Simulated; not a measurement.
# Formation energy and levels of the substitutional impurity F_C in SiC (F-43m)

Aim: at which Fermi levels does F_C in SiC (F-43m) change its charge? The model is a cell of 54 host atoms with 1 C taken out and 1 F put in.

Program: an electronic-structure code. Level of theory: place-levels on r2SCAN runs: charge-transition levels and formation energies with image-charge correction and potential alignment at the atomic sites; PAW set soft_1. Results are calculated unless marked as measured.

Experimental background.

For SiC, cubic 3C zincblende (literature value), “Insight into the structural, elastic and electronic properties of a new orthorhombic 6O-SiC polytype” (2020, pmc:7200658) quotes earlier work: band gap (indirect gap) 2.4 eV [literature value; measurement temperature and method not stated].

## Step 1: Set-up

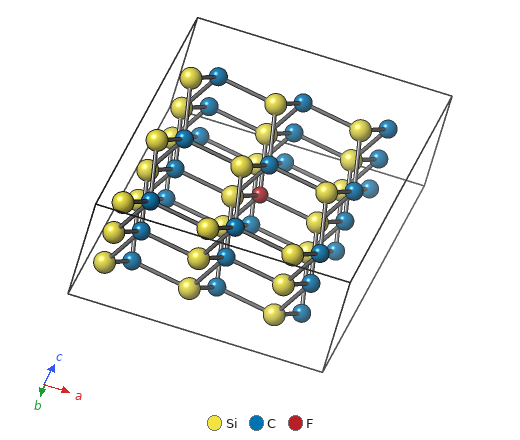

Start, viewed from a free direction; silicon yellow, carbon blue, fluorine red.

The cell holds 54 atoms: 27 Si, 26 C and 1 F. Cell: a = 9.242 Å, b = 9.242 Å, c = 9.242 Å, α = 60.0°, β = 60.0°, γ = 60.0°. It derives from SiC (space group F-43m). Nearest the centre at fractional (0.417, 0.417, 0.417): F28 at 0.00 Å, Si29 at 1.89 Å, Si33 at 1.89 Å, Si45 at 1.89 Å, Si27 at 1.89 Å, C46 at 3.08 Å, C34 at 3.08 Å, C16 at 3.08 Å.

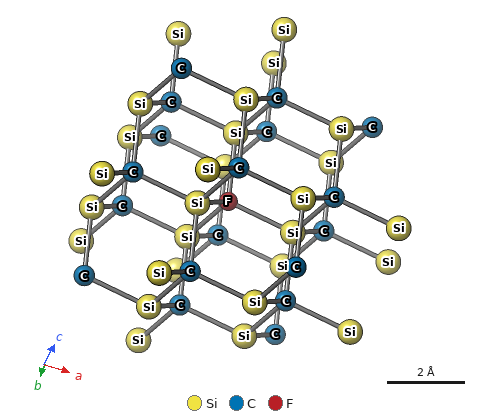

The atoms within 5 Å of the centre.

As a file:

```xyz
54
Lattice="0.0000 6.5349 6.5349 6.5349 0.0000 6.5349 6.5349 6.5349 0.0000" Properties=species:S:1:pos:R:3 pbc="T T T"
Si    0.0000    0.0000    0.0000
C     1.0891    1.0891    1.0891
Si    2.1783    2.1783    0.0000
C     3.2674    3.2674    1.0891
Si    4.3566    4.3566    0.0000
C     5.4457    5.4457    1.0891
Si    2.1783    0.0000    2.1783
C     3.2674    1.0891    3.2674
Si    4.3566    2.1783    2.1783
C     5.4457    3.2674    3.2674
Si    6.5349    4.3566    2.1783
C     7.6240    5.4457    3.2674
Si    4.3566    0.0000    4.3566
C     5.4457    1.0891    5.4457
Si    6.5349    2.1783    4.3566
C     7.6240    3.2674    5.4457
Si    8.7132    4.3566    4.3566
C     9.8023    5.4457    5.4457
Si    0.0000    2.1783    2.1783
C     1.0891    3.2674    3.2674
Si    2.1783    4.3566    2.1783
C     3.2674    5.4457    3.2674
Si    4.3566    6.5349    2.1783
C     5.4457    7.6240    3.2674
Si    2.1783    2.1783    4.3566
C     3.2674    3.2674    5.4457
Si    4.3566    4.3566    4.3566
F     5.4457    5.4457    5.4457
Si    6.5349    6.5349    4.3566
C     7.6240    7.6240    5.4457
Si    4.3566    2.1783    6.5349
C     5.4457    3.2674    7.6240
Si    6.5349    4.3566    6.5349
C     7.6240    5.4457    7.6240
Si    8.7132    6.5349    6.5349
C     9.8023    7.6240    7.6240
Si    0.0000    4.3566    4.3566
C     1.0891    5.4457    5.4457
Si    2.1783    6.5349    4.3566
C     3.2674    7.6240    5.4457
Si    4.3566    8.7132    4.3566
C     5.4457    9.8023    5.4457
Si    2.1783    4.3566    6.5349
C     3.2674    5.4457    7.6240
Si    4.3566    6.5349    6.5349
C     5.4457    7.6240    7.6240
Si    6.5349    8.7132    6.5349
C     7.6240    9.8023    7.6240
Si    4.3566    4.3566    8.7132
C     5.4457    5.4457    9.8023
Si    6.5349    6.5349    8.7132
C     7.6240    7.6240    9.8023
Si    8.7132    8.7132    8.7132
C     9.8023    9.8023    9.8023
```

Known beforehand: the electronic dielectric constant, 7.06, and the static one, 10.43, computed on the host (DFPT, PBEsol, on the r2SCAN cell), and a cell off the functional's own equilibrium shifts the ionic part.

The cell's shortest repeat is 9.2 Å.

## Step 2: The runs of each charge state

A transition level is the Fermi level at which two charge states cost the same, so each charge needs its own total energy, at its own relaxed structure.

Random displacements of about 0.05 Å break the site symmetry at the start, so that the relaxation can reach a distorted minimum if there is one. Forces are taken on a 2×2×2 shifted mesh. The cell holds 1 electron more than the neutral one, with a uniform background that keeps it neutral on the whole.

The sampling was tested on the host first: at the k-points planned (1x1x1 shifted 0.25 0.25 0.25) its energy lies 0.119 eV an atom from the dense-mesh value, so the final energies take a denser sampling.

One of the inputs; charge, spin and start change from state to state.

The input, qm1.relax/input.yaml:

```yaml
crystal:
  lattice:
    - [0.0, 2.17829624, 2.17829624]
    - [2.17829624, 0.0, 2.17829624]
    - [2.17829624, 2.17829624, 0.0]
  atoms:
    - { symbol: Si, position: [0.0, 0.0, 0.0] }
    - { symbol: C, position: [0.25, 0.25, 0.25] }
  supercell: [3, 3, 3]
  defects: [{ substitution: { at: 27, symbol: F } }]
total_charge: -1
basis:
  ecutwfc: 500
  xc_grid: 2
hamiltonian:
  xc: r2scan
  pseudopotentials: { kind: paw, paw: { folder: soft_1 } }
kpoints:
  mp_grid: { grid: [2, 2, 2], shift: [0.5, 0.5, 0.5] }
scf:
  occupations: { method: fixed }
  max_iter: 60
output:
  forces: true
  charged_corrections: { epsilon: 7.06, static_epsilon: 10.43 }
relax:
  f_tol: 0.02
  max_steps: 80
  random_displacement: { amplitude: 0.05, seed: 5861 }
checkpoint:
  write: "../qm1.relax.run"
  compress: false
  write_wavefunctions: true
  write_every: 100000
```

On the command line:

```console
$ dft run input.yaml --threads 4 --pin off --max-ram 7536MiB --backend cpu --events-out ev --progress --plain --runs-dir out
```

The run of this state that the levels use, under r2SCAN:

The input, qm1.point/input.yaml:

```yaml
crystal:
  checkpoint: "../qm1.relax.run"
  host: checkpoint
total_charge: -1
basis:
  ecutwfc: 500
  xc_grid: 2
hamiltonian:
  xc: r2scan
  pseudopotentials: { kind: paw, paw: { folder: soft_1 } }
kpoints:
  mp_grid: { grid: [2, 2, 2], shift: [0.5, 0.5, 0.5] }
scf:
  occupations: { method: fixed }
  max_iter: 60
output:
  forces: true
  eigenvalues: true
  charged_corrections:
    epsilon: 7.06
    static_epsilon: 10.43
    defect_position: [0.416667, 0.416667, 0.416667]
  eigenstates: { localisation: true }
  populations: true
  band_densities: [{ bands: [v1, v1] }, { bands: [c1, c1] }]
  write_density: true
  write_potential: true
  volumetric_format: npy
checkpoint:
  read: "../qm1.relax.run"
  write: "../qm1.point.run"
  compress: false
  write_wavefunctions: false
  write_every: 100000
```

Relaxations under r2SCAN at a 2×2×2 shifted mesh; times on 4 threads of Intel Xeon Platinum 8259CL at 2.50GHz (Skylake/Cascade Lake), shared host:

| charge | moment (μB) | occupations | outcome | steps | largest displacement against the far atoms (Å) | time |
| --- | --- | --- | --- | --- | --- | --- |
| −1 | 0 | fixed | converged | 14 | 0.86 | 6.4 min |
| 0 | 1 | fixed | converged | 16 | 0.84 | 18 min |
| +1 | 0 | fixed | converged | 15 | 0.80 | 7.1 min |
| +2 | 1 | fixed | converged | 16 | 0.31 | 17 min |
| −1 | 2 | fixed | converged | 17 | 0.50 | 17 min |

Single points under r2SCAN at a 2×2×2 shifted mesh; times on 4 threads of Intel Xeon Platinum 8259CL at 2.50GHz (Skylake/Cascade Lake), shared host:

| charge | moment (μB) | occupations | outcome | time |
| --- | --- | --- | --- | --- |
| −1 | 0 | fixed | converged | 24 s |
| 0 | 1 | fixed | converged | 54 s |
| +1 | 0 | fixed | converged | 23 s |
| +2 | 1 | fixed | converged | 50 s |
| −1 | 2 | fixed | converged | 50 s |

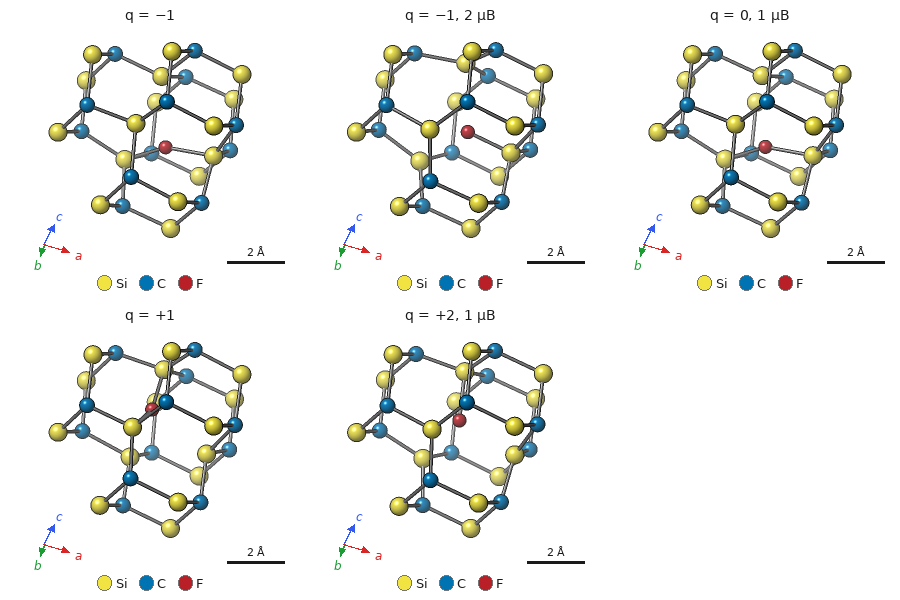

The structures near the centre after relaxation with r2SCAN, by charge.

Distances (Å) from F28 to the nearest atoms after relaxation with r2SCAN:

```csv
charge,moment (μB),1.,2.,3.,4.,5.,6.
−1,0,Si 1.81,Si 1.81,Si 2.53,Si 2.54,C 2.60,C 2.60
−1,2,Si 1.69,Si 2.51,Si 2.52,Si 2.52,C 2.80,C 2.80
0,1,Si 1.79,Si 1.79,Si 2.54,Si 2.54,C 2.60,C 2.60
+1,0,Si 1.78,Si 1.78,Si 2.54,Si 2.54,C 2.62,C 2.62
+2,1,Si 1.81,Si 2.29,Si 2.31,Si 2.31,C 2.86,C 2.86
```

## Step 3: Placing the levels, r2SCAN

A charged cell interacts with its images and the background, and its potential has another zero than the host's. place-levels removes the first by a point-charge model, screened by the static dielectric constant since the ions have relaxed around the charge, and the second by comparing potentials at atoms far from the defect.

The host is a run of the defect-free crystal in the same cutoffs, grids and k-points, so that basis and sampling errors cancel in part in the differences. The host is run in a cell of 2 atoms on a matching mesh. Its band edges are searched through the zone by a band path, so the gap is smaller than, or equal to, that on the mesh. Chemical potentials are energies per atom of C (diamond) and F (F2 molecule), run with the same functional and cutoff. Carbon is taken as diamond, which semilocal functionals can put about 0.1 eV an atom over graphite.

The input, levels.point.yaml:

```yaml
host:
  run: host.point.run
states: [qm1.point.run, q0_M1.point.run, qp1.point.run, qp2_M1.point.run, qm1_M2.point.run]
geometry_from:
  qm1.point.run: qm1.relax.run
  q0_M1.point.run: q0_M1.relax.run
  qp1.point.run: qp1.relax.run
  qp2_M1.point.run: qp2_M1.relax.run
  qm1_M2.point.run: qm1_M2.relax.run
  host.point.run: host.relax.run
chemical_potentials:
  C:
    energy: -251.553391
    dataset: "<sha256 of the dataset>"
  F:
    energy: -806.862156
    dataset: "<sha256 of the dataset>"
epsilon: 7.06
static_epsilon: 10.43
vertical:
  - { from: qm1.point.run, to: qm1.point_neutral.run }
  - { from: qp1.point.run, to: qp1.point_neutral.run }
  - { from: qp2_M1.point.run, to: qp2_M1.point_neutral.run }
  - { from: qm1_M2.point.run, to: qm1_M2.point_neutral.run }
```

On the command line:

```console
$ dft place-levels levels.point.yaml -- --threads 4 --pin off --max-ram 7536MiB
```

Numbers of over 12 decimals in the logs are rounded to 6 here.

What it wrote:

```text
[... repeated set-up lines and file paths are left out, and long positions are rounded to six places ...]
(+2/+1) 0.979 eV above the valence edge, 0.732 eV under the conduction edge
(+1/0) 1.770 eV above the valence edge (+2.083 eV without the band-filling correction), in the conduction band
(0/-1) 1.783 eV above the valence edge (+2.460 eV without the band-filling correction), in the conduction band
formation energy of charge +2: -0.909 eV with the Fermi level at the valence edge
formation energy of charge +1: +0.070 eV with the Fermi level at the valence edge
formation energy of charge 0: +1.840 eV with the Fermi level at the valence edge
formation energy of charge -1: +3.623 eV with the Fermi level at the valence edge
vertical -1 to 0: no energy, since no alignment is typed
  the change from vertical[0].from (qm1.point.run) to vertical[0].to (qm1.point_neutral.run): by its potential at epsilon 7.06 it stands at 0.278 0.277 0.353, with an rms radius of about 4.8 Å (3.0 3.0 2.4 Å across the planes of the cell's vectors); [...]
vertical +1 to 0: no energy, since no alignment is typed
[...]
of states[4] (qm1_M2.point.run): it parts from the run at its places by a charge that spreads by about 2.5 Å along one vector (1.3 Å or more is wide), by its potential at epsilon 7.06, taken for that of held ions (one typed too small widens it), where the [...]
  of vertical[0].from (qm1.point.run): it parts from the run at its places by a charge that spreads by about 3 Å along one vector (1.3 Å or more is wide), by its potential at epsilon 7.06, taken for that of held ions (one typed too small widens it), where the [...]
  of vertical[0].to (qm1.point_neutral.run): stability_check_not_made
  of vertical[1].from (qp1.point.run): it parts from the run at its places by a charge that spreads by about 2.7 Å along one vector (1.3 Å or more is wide), by its potential at epsilon 7.06, taken for that of held ions (one typed too small widens it), where [...]
  of vertical[1].to (qp1.point_neutral.run): stability_check_not_made
  of vertical[2].from (qp2_M1.point.run): stability_check_not_made; [...]
  of vertical[2].to (qp2_M1.point_neutral.run): stability_check_not_made
  of vertical[3].from (qm1_M2.point.run): stability_check_not_made; [...]
  of vertical[3].to (qm1_M2.point_neutral.run): stability_check_not_made
```

It took 0.87 s on 4 threads of Intel Xeon Platinum 8259CL at 2.50GHz (Skylake/Cascade Lake), shared host.

Levels between the charges placed, in eV above the valence top:

```csv
,gap (eV),(+2/+1),(+1/0),(0/−1)
r2SCAN,1.71,0.98,1.77,1.78
```

Corrections by state:

| charge | moment (μB) | image terms and alignment (eV) | band filling (eV) | ε used | over the lowest of its charge, as the program ranks them, band filling apart (eV) |
| --- | --- | --- | --- | --- | --- |
| +2 | 1.0 | 0.788 | - | 10.43 | 0.000 |
| +1 | 0.0 | 0.204 | - | 10.43 | 0.000 |
| 0 | 1.0 | 0.000 | -0.313 | - | 0.000 |
| −1 | 0.0 | 0.160 | -0.990 | 10.43 | 0.000 |
| −1 | 2.0 | 0.177 | - | 10.43 | 0.452 |

The charged structures listed were also run neutral, and place-levels reads from each pair, by the potential or the spins, how wide the charge is by which they differ; that can be the carrier of either run.

| charge | rms radius (Å) | spread where it is widest against the cell (Å) | wide from (Å) | reading |
| --- | --- | --- | --- | --- |
| +2 | 3.3 | 1.99 | 1.31 | wide |
| +1 | 4.3 | 2.69 | 1.31 | wide |
| −1 | 4.8 | 2.96 | 1.31 | wide |

The neutral runs of these pairs need not share the spin of the lowest neutral state, and very wide values only mean spread over the cell.

From the program's caveats on the states, each cut to its opening words:

- charge +2 (1 μB): it parts from the run at its places by a charge that spreads by about 2 Å along one vector (1.3 Å or more is wide), by its potential at epsilon 7.06, taken for [...]
- charge +2 (1 μB): its alignment with the host at atomic sites is doubtful: the mean over the far sites moves by -0.2623 eV from their farther parts to their nearer, more than [...]
- charge +2 (1 μB), 0 (1 μB), −1 (2 μB): flagged: stability check not made
- charge +1: it parts from the run at its places by a charge that spreads by about 2.7 Å along one vector (1.3 Å or more is wide), by its potential at epsilon 7.06, taken [...]
- charge +1: its alignment with the host at atomic sites is doubtful: the mean over the far sites moves by -0.0919 eV from their farther parts to their nearer, more than [...]
- charge 0 (1 μB): a band-filling correction moves a carrier to the host's band edge, which changes its energy by -0.313 eV
- charge 0 (1 μB): its alignment with the host at atomic sites is doubtful: the mean over the far sites moves by -0.0817 eV from their farther parts to their nearer, more than [...]
- charge −1: it parts from the run at its places by a charge that spreads by about 3 Å along one vector (1.3 Å or more is wide), by its potential at epsilon 7.06, taken for [...]
- charge −1: a band-filling correction moves a carrier to the host's band edge, which changes its energy by -0.990 eV
- charge −1: its alignment with the host at atomic sites is doubtful: the mean over the far sites moves by -0.0782 eV from their farther parts to their nearer, more than [...]
- charge −1 (2 μB): it parts from the run at its places by a charge that spreads by about 2.5 Å along one vector (1.3 Å or more is wide), by its potential at epsilon 7.06, taken [...]

The host's formation energy from the elements is -0.356 eV per atom; it sets how far the chemical potentials can move.

Limit set by the element alone; other compounds of these elements are not counted. Chemical potentials from the elements' reference states: C 0.00 eV, Si -0.71 eV, F 0.00 eV. Formation energies (C-rich), with the Fermi level at the valence top and at the conduction bottom (gap 1.71 eV):

```
charge  at valence top (eV)  at conduction bottom (eV)  correction included (eV)
    +2                -0.91                       2.51                      0.79
    +1                 0.07                       1.78                      0.20
     0                 1.84                       1.84                     -0.31
    −1                 3.62                       1.91                     -0.83
```

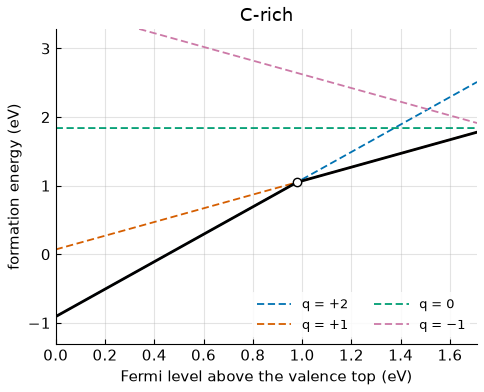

Formation energy against Fermi level; the thick line follows the lowest charge state and circles mark the transition levels.

Limit set by the element alone; other compounds of these elements are not counted. Chemical potentials from the elements' reference states: Si 0.00 eV, C -0.71 eV, F 0.00 eV. Formation energy by charge state (Si-rich; gap 1.71 eV):

```
charge  at valence top (eV)  at conduction bottom (eV)  correction included (eV)
    +2                -1.62                       1.80                      0.79
    +1                -0.64                       1.07                      0.20
     0                 1.13                       1.13                     -0.31
    −1                 2.91                       1.20                     -0.83
```

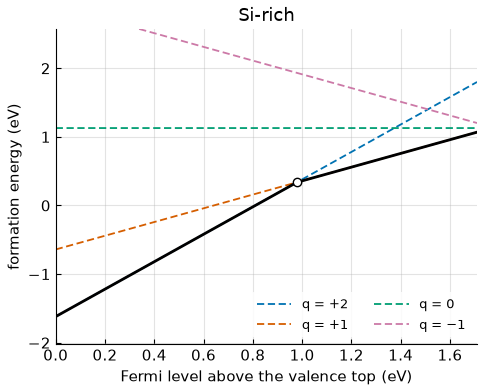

Formation energy against Fermi level; the thick line follows the lowest charge state and circles mark the transition levels.

Charge transition levels, in eV, zero at the valence-band top of the host:

```csv
,conduction bottom,valence top
F_C,1.71,0.00
```

```
       level  energy (eV)
F_C  (+2/+1)         0.98
F_C   (+1/0)         1.77
F_C   (0/−1)         1.78
```

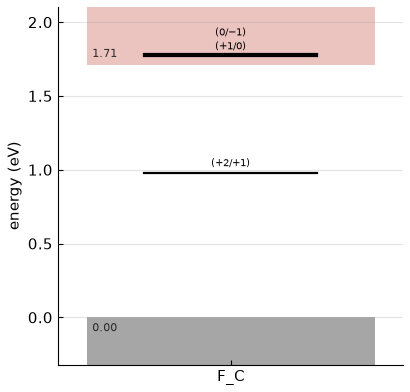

Charge transition levels. Shaded: valence and conduction bands.

## Step 4: Results

| Property | Result |
| --- | --- |
| gap of the host | 1.71 eV (r2SCAN) |
| level (plus 2/plus 1) | 0.98 eV above the valence top |
| level (plus 1/0) | 1.77 eV above the valence top, past the conduction bottom (2.08 eV above the valence top without the band-filling term) |
| level (0/minus 1) | 1.78 eV above the valence top, past the conduction bottom (2.46 eV above the valence top without the band-filling term) |
| lowest of the charges placed, just above the valence top (0.02 eV) | +2 |
| lowest of the charges placed, just below the conduction bottom (0.02 eV) | +1 |
| lowest formation energy at mid-gap of the charges run, C-rich | 0.80 eV |
| lowest formation energy at mid-gap of the charges run, Si-rich | 0.09 eV |

What this shows: Of the charges placed (−1, 0, +1 and +2), the lowest changes at 0.98 eV (+2/+1) above the valence top, in a gap of 1.71 eV. Charges above +2 were not placed, so these runs say nothing of levels that involve them. States placed: +2 at 1 μB; +1 at 0 μB; 0 at 1 μB; −1 at 0 μB and 2 μB. Other spin states or structures, where not listed, weren't placed. The program finds carriers beyond a band edge of the host and adds a band-filling term at charge −1 (-0.99 eV) and 0 (-0.31 eV); steps to such a charge show no bound level, and a defect level inside a band would be read the same way. At charge −1 and 0 the atom put in ends up to 0.8 Å from its starting place, so the name tells the start alone and the levels can join different sites. F is taken at its element; compounds, which aren't counted here, bound the chemical potentials and would shift these formation energies. The program doubts the alignment of potentials for at least one state, a sign that the cell is small. What this leaves open: r2SCAN makes the gap too small and tends to spread out bound carriers; where a gas molecule sets a chemical potential or the host's formation energy, its binding is uncorrected.

Computed beside measured:

| quantity | measured | r2SCAN |
| --- | --- | --- |
| band gap (least gap of the host) (eV) | 2.4 | 1.71 (-0.69 eV) |

Measured values from pmc:7200658 (2020).

Verdict: The band gap is off by -0.69 eV: a clear miss. Local and semilocal functionals usually give gaps below the measured ones. Zero-point and thermal motion shift the measured gap.

[Logs are printed without paths, hosts, clocks, repeated set-up lines and the standing remarks that a program may print on its own settings, such as how far it seeks lower states.]

[Hosts, paths, dates, database ids (printed as entryN), source tags and the programs' standing remarks are cut or masked in the printed files.]

[Where a table of states has a column of steps, it counts the stored structures, which are thinned; the runs took as many ionic steps or more.]

[A defect's name tells the site on which it was built; relaxed atoms can leave that site.]

[For some hosts the program warned that the k-mesh of the response run may be too coarse for force constants and the static dielectric constant; such warnings are not shown here.]
